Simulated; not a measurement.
# Infrared lines of HgS

HgS in the trigonal space group P3₂21, with a = 4.164 Å and c = 9.473 Å. The modes were computed with PBE+D3(BJ), with spin–orbit coupling by linear response (a plane-wave cutoff of 420 eV and 9 × 9 × 4 k-points), at the computed lattice constants. Each line is drawn with a width of 8 cm⁻¹, chosen for the plot; the lines are those of transverse modes, and the longitudinal ones of polar modes lie higher.

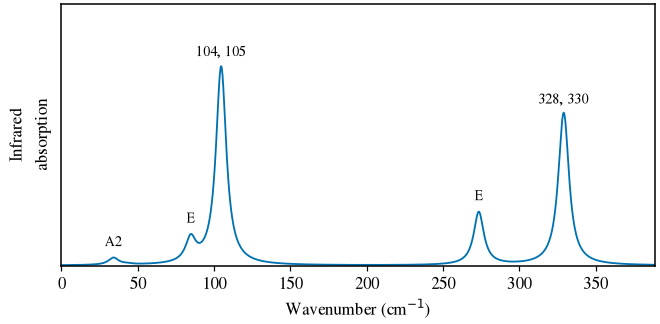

The primitive cell has six atoms, so there are 15 optical modes at the zone centre; they fall on ten frequencies. The strongest infrared line is the one at 105.0 cm⁻¹.

The run (DFPT phonons, PBE+D3(BJ), spin-orbit, HgS, 6 atoms, k-mesh 9×9×4, cutoff 420 eV) took 23 min on 8 threads of AMD EPYC 7B13 (Zen 3), shared host.
